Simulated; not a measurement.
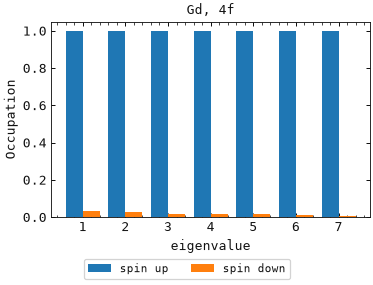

Eigenvalues of the local occupation matrix of the f shell (Löwdin-orthogonalised atomic projectors).

System: GdAlGe, space group Cmcm, 6 atoms in the cell.

```cif
data_structure
_symmetry_space_group_name_H-M 'P 1'
_symmetry_Int_Tables_number 1
_cell_length_a 5.6802
_cell_length_b 5.6802
_cell_length_c 5.8089
_cell_angle_alpha 90.000
_cell_angle_beta 90.000
_cell_angle_gamma 138.090
_cell_volume 125.19
loop_
_atom_site_label
_atom_site_type_symbol
_atom_site_fract_x
_atom_site_fract_y
_atom_site_fract_z
_atom_site_occupancy
Al1 Al 0.00000 0.00000 0.50000 1
Al2 Al 0.00000 0.00000 0.00000 1
Gd1 Gd 0.68931 0.31069 0.25000 1
Gd2 Gd 0.31069 0.68931 0.75000 1
Ge1 Ge 0.39558 0.60442 0.25000 1
Ge2 Ge 0.60442 0.39558 0.75000 1
```

Computed with an electronic-structure code: DFT PBEsol, scalar-relativistic, plane waves, PAW, spin-polarised, 6×6×4 k mesh, 420 eV cutoff.

### What configuration do these occupations show?

Counting eigenvalues over 0.6 as filled, Gd has 7 filled f states (f⁷), 7 up and 0 down; the eigenvalues sum to 7.1. The small eigenvalues come from mixing with neighbours' orbitals.

The run may have settled in a state above the lowest, so this need not be the ground state. The k mesh is coarse for this system. Spin-orbit coupling is left out, which matters for Gd. Open shells can settle in several states, and this one need not be the lowest.

Timing: the PBEsol single point behind this (6 atoms in its input) took 8.4 s (wall time) on 8 threads of Arm Neoverse V1, with a peak memory of 0.86 GiB. Launch command: `dft run input.yaml --threads 8 --pin off --max-ram 14336MiB --backend cpu --events-out ev --progress --plain --runs-dir out`. The host was shared with other jobs. The program was a development build.
